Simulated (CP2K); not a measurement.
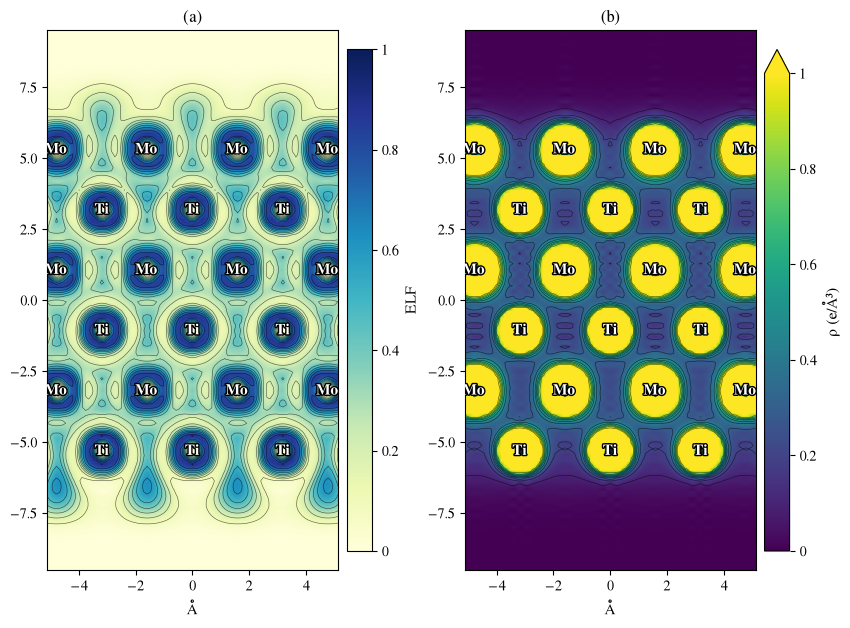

The picture shows: TiMo (slab). (a) electron localisation function; (b) valence electron density on the (11̄0) plane of the calculation cell, a cut from vacuum to vacuum.

Not relaxed (largest force 0.7 eV/Å).

Level of theory: CP2K, Kohn-Sham DFT of a periodic cell, PBE, GTH-PBE with UZH-TZVP basis.

> What does the map show?

Atoms in the plane: Ti and Mo. Ti–Mo (2.66 Å): the density is about 0.34 e/Å³ at the midpoint; the ELF is about 0.25 at the midpoint: no localised pair shows between them. The density dies away to nearly zero in the vacuum. The features right at Ti and Mo lie inside the core regions, where the map follows smoothed inner orbitals and isn't to be read closely.

The CP2K run behind this needed 3.7 min of wall time on 2 MPI ranks of Arm Neoverse V1. Command: `OMP_NUM_THREADS=1 mpirun -n 2 cp2k.psmp -i timo_workfunction.inp -o timo_workfunction.out`. The host was shared with other jobs, which can slow a run.
